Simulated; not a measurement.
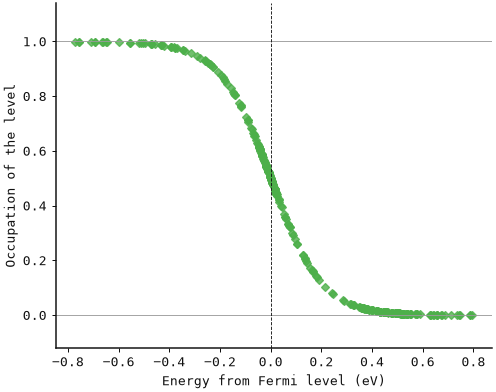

Occupations of the one-electron levels of the k mesh against their energy, from a run on PrIn, space group Pm-3m (No. 221), 2 atoms in the cell, with the program.

Q: Which smearing scheme was used (Fermi-Dirac, Gaussian, Methfessel-Paxton or cold), and about what width?

A: Fermi-Dirac smearing with a width of 0.1 eV. The occupations stay between 0 and 1 and have long exponential tails; the slope at the Fermi level is 1/(4 × width).

The run behind this (2 atoms in its input) needed 20 s of wall time on one thread of Intel Xeon Platinum 8259CL (Skylake/Cascade Lake). The host was shared, so the time is rough. The program was a development build.
